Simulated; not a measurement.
# Run report: CrCuO$_{4}$, single-point calculation

The run: single-point calculation of CrCuO$_{4}$ (Cmcm, 12 atoms in the cell). Method and program: DFT PBE+U+D3(BJ), scalar-relativistic, plane waves, PAW, Ueff = 4 eV on Cu d, spin-polarised.

The structure derives from a Materials Project entry. Figures and captions count atoms from 1; the log counts them from 0 in places.

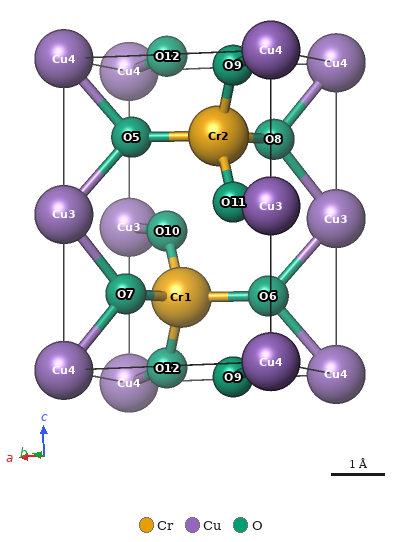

Fig. 1: The input geometry (ball-and-stick view of the cell of the calculation, seen at an oblique angle; atoms are numbered from 1 in the order of the input).

Input
```yaml
crystal:
  lattice:
    - [2.720442431, -4.4748292342, 1.03e-08]
    - [2.720442431, 4.4748292342, -1.03e-08]
    - [0.0, -1.37e-08, 5.9427622129]
  atoms:
    - { symbol: Cr, position: [0.63121289, 0.36878711, 0.2499999996] }
    - { symbol: Cr, position: [0.36878711, 0.63121289, 0.7500000004] }
    - { symbol: Cu, position: [0.0, 0.0, 0.5], spin: 0.71 }
    - { symbol: Cu, position: [0.0, 0.0, 0.0], spin: -0.71 }
    - { symbol: O, position: [0.7409705459, 0.7820419137, 0.7500000004] }
    - { symbol: O, position: [0.2590294541, 0.2179580863, 0.2499999996] }
    - { symbol: O, position: [0.7820419137, 0.7409705459, 0.2499999996] }
    - { symbol: O, position: [0.2179580863, 0.2590294541, 0.7500000004] }
    - { symbol: O, position: [0.2661430486, 0.7338569514, 0.9695638449] }
    - { symbol: O, position: [0.7338569494, 0.2661430506, 0.4695638448] }
    - { symbol: O, position: [0.2661430506, 0.7338569494, 0.5304361552] }
    - { symbol: O, position: [0.7338569514, 0.2661430486, 0.0304361551] }
basis:
  ecutwfc: 420
  ecutrho_ratio: 4
kpoints:
  mp_grid: { grid: [4, 4, 4] }
hamiltonian:
  xc: pbe
  hubbard: { sites: [{ species: Cu, l: d, u_eff: 4.0 }] }
  dispersion: d3bj
scf:
  occupations: { method: gaussian, width: 0.05 }
  lower_state_search: "off"
output:
  forces: true
  stress: true
  eigenvalues: true
  populations: true
  hubbard: { sites: [{ species: Cu, l: d }] }
  eigenstates:
    kpoints:
      - [0.5, 0.5, 0.0]
      - [0.508659437, 0.508659437, 0.0]
      - [0.491340563, 0.491340563, 0.0]
      - [0.485756176, 0.514243824, 0.0]
      - [0.514243824, 0.485756176, 0.0]
      - [0.5, 0.5, 0.0189164]
      - [0.5, 0.5, -0.0189164]
      - [0.496051242, 0.516195051, 0.0]
      - [0.503948758, 0.483804949, 0.0]
      - [0.506123147, 0.506123147, 0.013375914]
      - [0.493876853, 0.493876853, -0.013375914]
      - [0.489928096, 0.510071904, 0.013375914]
      - [0.510071904, 0.489928096, -0.013375914]
      - [0.496775853, 0.513223204, 0.010921388]
      - [0.503224147, 0.486776796, -0.010921388]
      - [0.0, 0.0, 0.5]
      - [0.008659437, 0.008659437, 0.5]
      - [-0.008659437, -0.008659437, 0.5]
      - [-0.014243824, 0.014243824, 0.5]
      - [0.014243824, -0.014243824, 0.5]
      - [0.0, 0.0, 0.5189164]
      - [0.0, 0.0, 0.4810836]
      - [-0.003948758, 0.016195051, 0.5]
      - [0.003948758, -0.016195051, 0.5]
      - [0.006123147, 0.006123147, 0.513375914]
      - [-0.006123147, -0.006123147, 0.486624086]
      - [-0.010071904, 0.010071904, 0.513375914]
      - [0.010071904, -0.010071904, 0.486624086]
      - [-0.003224147, 0.013223204, 0.510921388]
      - [0.003224147, -0.013223204, 0.489078612]
    e_range: [-2.670212, 2.670212]
magnetization:
  spin_polarized: true
checkpoint:
  read: start.run
  write: ck
  compress: false
  write_wavefunctions: false
  write_every: 100000
```

Command:
```bash
dft run input.yaml --threads 8 --pin off --max-ram 22528MiB --backend cpu --events-out ev --progress --plain --runs-dir out
```

What the program printed
```
Cr: projections on atomic orbitals take those of the free atom [Ne] 3s2 3p6 3d5 4s1, of charge +0.00 (hamiltonian.pseudopotentials.projection_atoms); the dataset's partial waves leave at most 7.0e-7 of an orbital's norm unspanned inside its sphere
Cu: projections on atomic orbitals take those of the free atom [Ne] 3s2 3p6 3d10 4s1, of charge +0.00 (hamiltonian.pseudopotentials.projection_atoms); the dataset's partial waves leave at most 2.0e-6 of an orbital's norm unspanned inside its sphere
O: projections on atomic orbitals take those of the free atom [He] 2s2 2p4, of charge +0.00 (hamiltonian.pseudopotentials.projection_atoms); the dataset's partial waves leave at most 1.9e-8 of an orbital's norm unspanned inside its sphere
Engine: dft, x86_64-unknown-linux-gnu
Pseudopotentials: kind: paw
Pseudopotential: Cr, paw, valence charge 14, recommended cutoff 420 eV (normal), Cr.paw
Pseudopotential: Cu, paw, valence charge 19, recommended cutoff 420 eV (normal), Cu.paw
Pseudopotential: O, paw, valence charge 6, recommended cutoff 420 eV (normal), O.paw
Functional definition: PBE
  parameter kappa = 0.804
  parameter beta = 0.06672455060314922
  exchange = pbe_x(kappa = kappa, mu = beta*pi^2/3)
  correlation = pbe_c(beta = beta)
Crystal: 12 atoms, lattice volume = 144.689 Å³
Basis set: ecut = 420 eV, 2821 PW (Γ), exchange–correlation on 72×72×80 points (8 copies of the dense FFT grid, shifted against one another)
Bands: 70, of which v1, the nominal top of the filled ones, is band 57 counted from 1 (56 counted from 0)
Symmetry: 4 space group operations
Space group: C2/m (ITA 12), of the structure as read, at distance tolerance 5.2e-5 Å
Magnetic group: BNS 63.463 (UNI 561), of the structure as read, at distance tolerance 5.2e-5 Å
k-points: 24 of 64
Non-local potential: Cr, projectors of the file, l = 0: 3, l = 1: 2, l = 2: 3, l = 3: 1
Non-local potential: Cu, projectors of the file, l = 0: 3, l = 1: 2, l = 2: 3, l = 3: 1
Non-local potential: O, projectors of the file, l = 0: 2, l = 1: 2, l = 2: 1
PAW form: soft (Blöchl's): semilocal exchange-correlation on the pseudo side does not see the compensation charge
PAW one-centre angular grid: Cr, 590 points (default); XC on 64 Gauss nodes
PAW one-centre angular grid: Cu, 590 points (default); XC on 64 Gauss nodes
PAW one-centre angular grid: O, 110 points (default); XC on 64 Gauss nodes
Initial density: read from a saved state, or passed on in memory by an earlier SCF of this step, an earlier step, the calling program or the single point that the run made first
Stability of the state it starts from, as read at its close in the collinear treatment: not read negative (Ritz values of 1 − χ₀K, real part plus size of imaginary part, from 0.70 to 1.0, by its mixing steps under the symmetry group of the SCF that read it); its run was given moments
Starting moments: Σ|m| = 1.42 μB on 2 of 12 sites; this step starts from the density that it was given
Initial wavefunctions: pseudopotential atomic-orbital guess
Functional: x = pbe(κ = 0.804, μ = 0.2195149727645171), c = pbe(β = 0.06672455060314922)
iter 1 solved again at ethr=2.20e-7 eV; its pass at ethr=3.10e-3 eV (dr2=2.51e-4 eV) is discarded
SCF iter   1: F=—  HF=-24542.293505 eV  |F-HF|=—  |Δ(HF+E_count)|=         —  Δρ=4.01e-7 (↑3.84e-7 ↓4.01e-7)  dr2=5.72e-10  dr2_m=2.88e-12  M=0.000 μB ∫|m|=1.871 μB  β_m=0.30  ethr=2.20e-7  ⟨swp⟩=3.0  Hψ=20808  notcnv=0
eigensolver tolerance schedule: the retry pair's looser diagonalisation over-reported the residual by 438653.04 of it (diagonalisation noise at an unbounded share of the residual, at the tolerance the schedule requests for it); recorded, not acted on — ethr = c·dr2/N_el stays at c = 1.0e-1
preconditioner: auto → Resta (q_TF=auto, 2.622 Å⁻¹)  ε∞=9.1  [insulator: Δε(μ)=1.170 eV  Ē_g=9.819 eV  σ=0.050 eV  W_gap=1.00  n_scr=44 (ndim 8)  ℏωp=28.0 eV  f_vac=0.119  D(μ)=0.00/eV (n_scr^D=0)  ε∞_Penn≈9.1]
spin=Collinear: Resta preconditioning applied to the charge; magnetization (m = ρ↑ − ρ↓) channel mixes plain (no charge-response kernel on spin).
SCF iter   2: F=—  HF=-24542.293503 eV  |F-HF|=—  |Δ(HF+E_count)|=   1.80e-6  Δρ=4.13e-7 (↑4.12e-7 ↓4.13e-7)  dr2=9.12e-10  dr2_m=6.19e-13  M=0.000 μB ∫|m|=1.871 μB  β_m=0.30  ethr=1.00e-12  ⟨swp⟩=6.7  Hψ=11673  notcnv=0
SCF iter   3: F=-24542.293503 eV  HF=-24542.293503 eV  |F-HF|=5.09e-11  |Δ(HF+E_count)|=  8.00e-11  Δρ=1.42e-7 (↑1.42e-7 ↓1.42e-7)  dr2=7.23e-11  dr2_m=3.95e-13  M=0.000 μB ∫|m|=1.871 μB  ethr=1.00e-12  ⟨swp⟩=1.0  Hψ=6912  notcnv=0
SCF 1 converged in 3 iterations: F = -24542.293503 eV  dr2 = 7.23e-11
  greatest PAW one-centre occupation: 1.000 electrons in one spin orbital (limit 2), on the Cr atom at site 1 (counted from 0), in its partial waves of l = 0
NSCF: frozen V_eff on 30 k-points
SCF converged after 3 iterations
Magnetization: 0.0000 μB (57.0000 up, 57.0000 down)
Absolute magnetization: 1.8665 μB (∫|ρ↑−ρ↓|, with the PAW one-centre terms)
Spin contamination: 0.9716 ħ² per cell (⟨S²⟩ above its minimum at these occupations)
Per-site moments (μB) at R_I (Å): [(-6.614100566901792e-9, 0.6582476200013619), (-6.614100706367517e-9, 0.6582476200013622), (0.6475322387917132, 0.8172149165851514), (-0.64753223837902, 0.8172149156383273), (9.106317475264999e-10, 0.7151336794461111), (9.106317892559553e-10, 0.7151336794461112), (9.106316424801688e-10, 0.7151336794461111), (9.106317531854592e-10, 0.7151336794461112), (-0.03299597776987498, 0.6582476200013622), (0.032995972727699406, 0.6582476200090164), (0.03299597272769951, 0.6582476200090163), (-0.032995977769875, 0.6582476200013619)]
Free energy (F): -24542.293503 eV
Harris-Foulkes:  -24542.293503 eV  (|F-HF|=5.09e-11)
Internal energy: -24542.293503 eV  (E = F + TS)
E sigma→0 (E₀):  -24542.293503 eV
Fermi energy:    6.273830 eV
--- Per-component energies (eV) ---
  E_band       = -1909.581098
  E_kinetic    = 2658.772551
  E_local      = -18386.184839  (includes V_loc(G=0)·N_el)
  E_nonlocal   = 1316.048021
  E_hartree    = 7754.485708
  E_xc         = -1037.896268
  E_vxc        = -1325.710251  (∫ρ·V_xc dr)
  E_hubbard    = 1.276908  (on-site DFT+U / exact-exchange correction)
  E_vhub       = -34.603811  (the Hubbard potential's part of the band-sum identity)
  E_paw        = -6967.861131  (= ΣΔE_a)
  E_vpaw       = -1646.894765  (= ΣTr[D̂ρ^β])
  E_aug_tail   = 0.020645  (compensation charges beyond the density's cutoff)
  E_ewald      = -9878.666337
  E_disp       = -2.288761  (pairwise vdW)
  E_smearing   = -0.000000  (= −TS)
  E_closure    = 0.000000  (closes the sum)
  Σ components = -24542.293503   (vs F -24542.293503, Δ=0.00e0)
--- Forces (eV/Å), atoms counted from 1 ---
  atom   1  Cr     0.00000000    -0.00927883     0.00000002
  atom   2  Cr    -0.00000000     0.00927883    -0.00000002
  atom   3  Cu     0.00000000     0.00000000     0.00000000
  atom   4  Cu     0.00000000     0.00000000    -0.00000000
  atom   5  O      0.00870490     0.00041230    -0.00000003
  atom   6  O     -0.00870490    -0.00041230     0.00000003
  atom   7  O      0.00870490    -0.00041230     0.00000003
  atom   8  O     -0.00870490     0.00041230    -0.00000003
  atom   9  O      0.00000000    -0.00794182     0.00041300
  atom  10  O     -0.00000000     0.00794181     0.00041298
  atom  11  O      0.00000000    -0.00794181    -0.00041298
  atom  12  O     -0.00000000     0.00794182    -0.00041300
  max |Σ_I F_I| component: 0.00e0 eV/Å
--- Stress (GPa, compression-positive) ---
        0.005372      -0.000000       0.000000
       -0.000000       0.010087       0.000000
        0.000000       0.000000      -0.007092
  P = ⅓ Tr σ = 0.0028 GPa (0.028 kbar)
--- Band table (eV; the first three rows and the last of 48) ---
  k-point 0 ↑: bands = ["-106.2745", "-105.4044", "-66.6174", "-66.6171", "-64.0819", "-64.0685", "-62.9741", "-62.9610", "-62.7189", "-62.4111", "-38.1535", "-38.1502", "-38.0416", "-38.0397", "-37.9198", "-37.9197", "-12.2647", "-11.5692", "-11.2382", "-11.1701", "-11.1215", "-11.0123", "-10.8957", "-10.6190", "-0.3393", "-0.1050", "0.1354", "0.9159", "1.0109", "1.2378", "1.2858", "1.3309", "1.3332", "1.5379", "1.7694", "2.0059", "2.0363", "2.0662", "2.3471", "2.4923", "2.5982", "2.7028", "2.7193", "3.1230", "3.3790", "3.4324", "3.5398", "3.6518", "3.8593", "4.1638", "4.2260", "4.2638", "4.2906", "4.7378", "4.9891", "4.9997", "5.4922", "6.9251", "7.5993", "8.2960", "8.5494", "8.6597", "9.6495", "9.8962", "9.9219", "9.9298", "10.0616", "10.4500", "11.4192", "15.5483"]
  k-point 1 ↑: bands = ["-106.2744", "-105.4043", "-66.6173", "-66.6171", "-64.0819", "-64.0685", "-62.9742", "-62.9610", "-62.7190", "-62.4112", "-38.1530", "-38.1507", "-38.0413", "-38.0400", "-37.9198", "-37.9197", "-12.1792", "-11.6972", "-11.2414", "-11.1675", "-11.1052", "-11.0220", "-10.8400", "-10.6493", "-0.1774", "-0.1591", "0.3993", "0.8333", "1.0163", "1.1258", "1.2146", "1.3046", "1.3054", "1.6521", "1.7839", "1.7948", "1.8933", "2.2291", "2.2578", "2.3765", "2.6119", "2.6735", "2.7988", "3.0766", "3.3351", "3.3469", "3.5612", "3.7354", "3.9099", "4.0547", "4.2095", "4.2893", "4.5903", "4.8023", "4.9762", "5.0332", "5.3849", "6.8968", "7.7322", "8.2292", "8.4944", "8.6047", "9.6872", "9.8304", "9.8890", "10.0029", "10.0350", "10.2289", "11.9769", "14.7046"]
  k-point 2 ↑: bands = ["-106.2743", "-105.4042", "-66.6172", "-66.6172", "-64.0820", "-64.0685", "-62.9742", "-62.9610", "-62.7190", "-62.4112", "-38.1519", "-38.1518", "-38.0407", "-38.0406", "-37.9199", "-37.9197", "-11.9623", "-11.9506", "-11.2443", "-11.1652", "-11.0833", "-11.0367", "-10.7633", "-10.7072", "-0.2088", "0.2216", "0.3124", "0.9941", "1.0908", "1.1600", "1.1621", "1.2642", "1.3439", "1.3462", "1.4273", "1.7139", "2.1269", "2.1696", "2.2248", "2.2674", "2.5887", "2.7167", "2.9414", "2.9923", "3.2301", "3.2960", "3.6761", "3.8178", "3.9321", "4.0069", "4.1363", "4.3334", "4.8092", "4.9219", "4.9716", "5.0775", "5.1906", "6.8589", "8.0112", "8.0293", "8.4337", "8.5672", "9.7404", "9.8398", "9.8516", "9.8573", "10.0881", "10.0942", "13.2071", "13.2545"]
  k-point 23 ↓: bands = ["-106.2743", "-105.4042", "-66.6175", "-66.6175", "-64.0820", "-64.0685", "-62.9742", "-62.9610", "-62.7190", "-62.4112", "-38.1520", "-38.1518", "-38.0407", "-38.0405", "-37.9199", "-37.9197", "-11.8276", "-11.8276", "-11.2454", "-11.2051", "-11.1648", "-11.1530", "-10.7809", "-10.7252", "-0.1923", "0.0797", "0.1503", "0.6287", "0.6709", "1.1619", "1.2497", "1.2917", "1.4184", "1.4682", "1.5504", "1.7969", "2.0340", "2.2009", "2.3590", "2.4369", "2.6122", "2.6883", "3.1075", "3.1322", "3.2435", "3.5181", "3.6937", "3.7134", "3.8474", "4.0442", "4.1155", "4.1480", "4.8803", "4.9701", "5.0679", "5.2138", "5.4263", "7.0685", "8.2304", "8.2594", "8.2613", "8.3144", "9.4530", "9.4589", "9.7309", "9.8640", "10.0064", "10.0093", "14.4661", "14.5486"]
Occupation matrices written to [file]
--- Löwdin populations: 12 sites ---
  site symbol       q [e]    m [muB]
     0     Cr     12.6867    -0.0000
     1     Cr     12.6867    -0.0000
     2     Cu     17.7738     0.6014
     3     Cu     17.7738    -0.6014
     4      O      6.7057     0.0000
     5      O      6.7057     0.0000
     6      O      6.7057     0.0000
     7      O      6.7057     0.0000
     8      O      6.4282    -0.0480
     9      O      6.4282     0.0480
    10      O      6.4282     0.0480
    11      O      6.4282    -0.0480
  spilling = 0.004766 (of n_electrons = 114.000000)
--- Occupation matrices: 2 shells (run DFT+U table (all-electron-ortho-atomic); ε = 3.29e-4) ---
  Cu2 d_3D: site group C2h (2/m)
  Cu2 d_3D up     Tr n = 4.9493  λ = 0.981 0.984 0.994 0.995 0.996  [xz 1.00 Bg(1.00) | x2-y2 0.52 Ag(1.00) | yz 0.87 Ag(1.00) | xy 1.00 Bg(1.00) | z2 0.56 Ag(1.00)]
  Cu2 d_3D dn     Tr n = 4.3401  λ = 0.375 0.981 0.994 0.995 0.996  [xz 0.98 Bg(1.00) | x2-y2 0.53 Ag(1.00) | yz 0.90 Ag(1.00) | xy 0.98 Bg(1.00) | z2 0.58 Ag(1.00)]
  Cu3 d_3D: site group C2h (2/m)
  Cu3 d_3D up     Tr n = 4.3401  λ = 0.375 0.981 0.994 0.995 0.996  [xz 0.98 Bg(1.00) | x2-y2 0.53 Ag(1.00) | yz 0.90 Ag(1.00) | xy 0.98 Bg(1.00) | z2 0.58 Ag(1.00)]
  Cu3 d_3D dn     Tr n = 4.9493  λ = 0.981 0.984 0.994 0.995 0.996  [xz 1.00 Bg(1.00) | x2-y2 0.52 Ag(1.00) | yz 0.87 Ag(1.00) | xy 1.00 Bg(1.00) | z2 0.56 Ag(1.00)]
  Tr n, λ and their labels are of the run-group-symmetrised matrices; stabiliser: 8 of 16 elements of G0×{1,Θ} (closed), max defect 1.1e-8 at τ = 7.0e-5
```

File populations.tsv
```
# site	symbol	l	j	q_up	q_dn
# orbitals = lowdin
# n_electrons = 114.000000
# spilling = 0.004766
# projection_atom_Cr: [Ne] 3s2 3p6 3d5 4s1
# projection_atom_Cu: [Ne] 3s2 3p6 3d10 4s1
# projection_atom_O: [He] 2s2 2p4
0	Cr	0_3S	-	0.996053	0.996053
0	Cr	0_4S	-	0.168659	0.168659
0	Cr	1_3P	-	2.981376	2.981376
0	Cr	2_3D	-	2.197285	2.197285
1	Cr	0_3S	-	0.996053	0.996053
1	Cr	0_4S	-	0.168659	0.168659
1	Cr	1_3P	-	2.981376	2.981376
1	Cr	2_3D	-	2.197285	2.197285
2	Cu	0_3S	-	0.998676	0.998701
2	Cu	0_4S	-	0.238701	0.241311
2	Cu	1_3P	-	2.999053	2.999164
2	Cu	2_3D	-	4.951144	4.347044
3	Cu	0_3S	-	0.998701	0.998676
3	Cu	0_4S	-	0.241311	0.238701
3	Cu	1_3P	-	2.999164	2.999053
3	Cu	2_3D	-	4.347044	4.951144
4	O	0_2S	-	0.904219	0.904219
4	O	1_2P	-	2.448650	2.448650
5	O	0_2S	-	0.904219	0.904219
5	O	1_2P	-	2.448650	2.448650
6	O	0_2S	-	0.904219	0.904219
6	O	1_2P	-	2.448650	2.448650
7	O	0_2S	-	0.904219	0.904219
7	O	1_2P	-	2.448650	2.448650
8	O	0_2S	-	0.927961	0.928104
8	O	1_2P	-	2.262134	2.309955
9	O	0_2S	-	0.928104	0.927961
9	O	1_2P	-	2.309955	2.262134
10	O	0_2S	-	0.928104	0.927961
10	O	1_2P	-	2.309955	2.262134
11	O	0_2S	-	0.927961	0.928104
11	O	1_2P	-	2.262134	2.309955
```

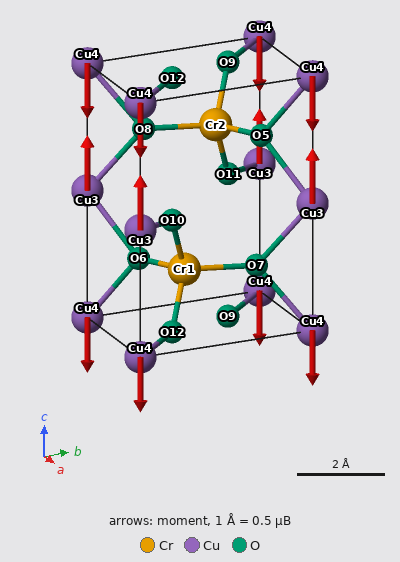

Fig. 2: Magnetic moments of the sites as red arrows (ball-and-stick view of the cell of the calculation, seen slightly off an axis; atoms are numbered from 1 in the order of the input); small moments hardly show. The run is collinear, so the axis drawn is arbitrary. Site moments: Cu3 (0.65 μB); Cu4 (−0.65 μB). They are counted near the atoms and needn't add up to the moment of the cell.

Summary

```json
{"quantity": "outcome", "value": "converged"}
{"quantity": "space group (tolerance 0.01 Å)", "value": "Cmcm (63)"}
{"quantity": "electrons treated", "value": "114"}
{"quantity": "free energy", "value": "−24542.2935 eV"}
{"quantity": "Fermi energy", "value": "6.274 eV"}
{"quantity": "gap on the k-point mesh", "value": "1.17 eV"}
{"quantity": "net moment of the cell", "value": "0.00 μB"}
{"quantity": "integrated absolute moment", "value": "1.87 μB"}
{"quantity": "pressure", "value": "0.00 GPa"}
{"quantity": "largest force (length of the vector)", "value": "0.009 eV/Å"}
{"quantity": "hardware", "value": "8 threads of Intel Xeon @ 2.70GHz, 189 GiB of memory available, shared host"}
{"quantity": "wall time", "value": "11 s (CPU time 77 s)"}
{"quantity": "peak memory", "value": "1.3 GiB"}
```
